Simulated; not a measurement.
# The crystal structure of LaHg

LaHg, cubic, space group Pm3̄m (No. 221), a = 3.836 Å. This is the relaxed structure, by PBEsol.

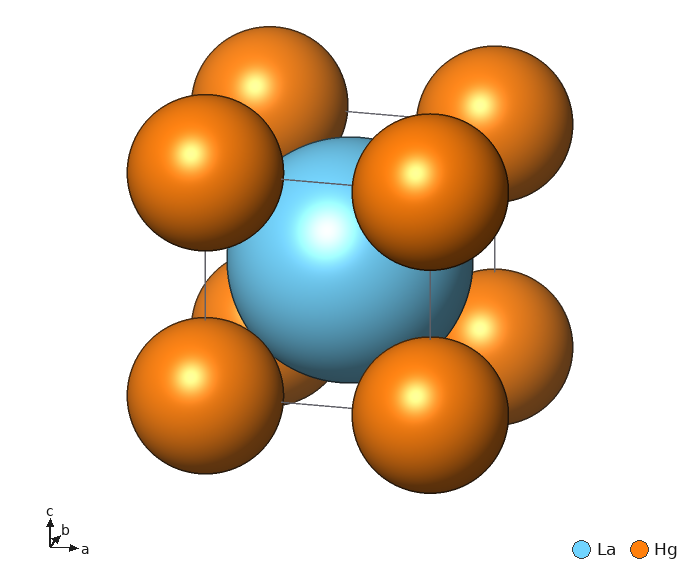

Balls are drawn so that nearest neighbours touch.

Around each La lie eight Hg and six La, eight at 3.32 Å and six at 3.84 Å. Each Hg has eight La neighbours, 3.32 Å away, at the corners of a regular cube.

With 1 formula unit in a cell of 56.5 Å³ the density is 9.98 g/cm³.

Cost of the run (cell relaxation, PBEsol, LaHg, 2 atoms, k-mesh 12×12×12, cutoff 420 eV): 2.4 s of wall time on 4 threads of AMD EPYC 9R14 (Zen 4), shared host.
